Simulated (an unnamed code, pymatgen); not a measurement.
# Which functional gets the lattice constants of HfW₂ right?

HfW₂ in the cubic space group Fd3̄m, a = 7.582 Å, as measured (Journal of the Less-Common Metals 21, 27 (1970)). The cell and the atoms were relaxed at zero pressure with six functionals in the unnamed code.

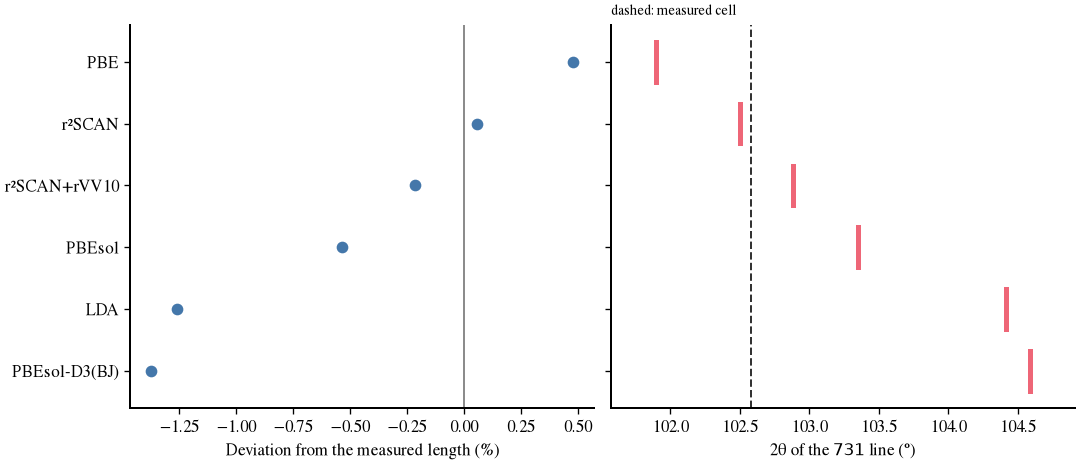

r²SCAN comes closest to the measured volume (+0.2 %); PBEsol-D3(BJ) gives the smallest cell (−4.1 %) and PBE the largest (+1.4 %). LDA, PBEsol and PBE follow in their usual order: LDA binds most strongly, PBE least. The dispersion correction in PBEsol-D3(BJ) makes the cell's volume 2.5 % smaller than with PBEsol alone. In a powder pattern that matters: with Cu Kα₁ radiation (1.5406 Å) the (731) line stands at 102.58° for the measured cell and between 101.90° and 104.59° for the computed ones, a smaller cell giving the larger angle. The computed cells leave out thermal expansion and zero-point motion, which usually make a real cell slightly larger; the temperature of the measurement isn't recorded.

```
   functional  a (Å)  volume (%)
     measured  7.582            
PBEsol-D3(BJ)  7.478        −4.1
          LDA  7.487        −3.7
       PBEsol  7.542        −1.6
 r²SCAN+rVV10  7.566        −0.6
       r²SCAN  7.587        +0.2
          PBE  7.619        +1.4
```

Measured cost of the runs behind these results (HfW2), all on 4 threads of Arm Neoverse V2, shared host:

| program | run | level | atoms | k-mesh | cutoff | wall time |
| --- | --- | --- | --- | --- | --- | --- |
| pymatgen | X-ray powder pattern | – | – | – | – | 1.8 s |
| unnamed code | cell relaxation | PBEsol | 6 | 8×8×8 | 420 eV | 17 s |
| unnamed code | cell relaxation | PBE | 6 | 8×8×8 | 420 eV | 15 s |
| unnamed code | cell relaxation | LDA | 6 | 8×8×8 | 420 eV | 17 s |
| unnamed code | cell relaxation | r2SCAN | 6 | 8×8×8 | 500 eV | 25 s |
| unnamed code | cell relaxation | r2SCAN+rVV10 | 6 | 8×8×8 | 500 eV | 31 s |
| unnamed code | cell relaxation | PBEsol-D3(BJ) | 6 | 8×8×8 | 420 eV | 18 s |
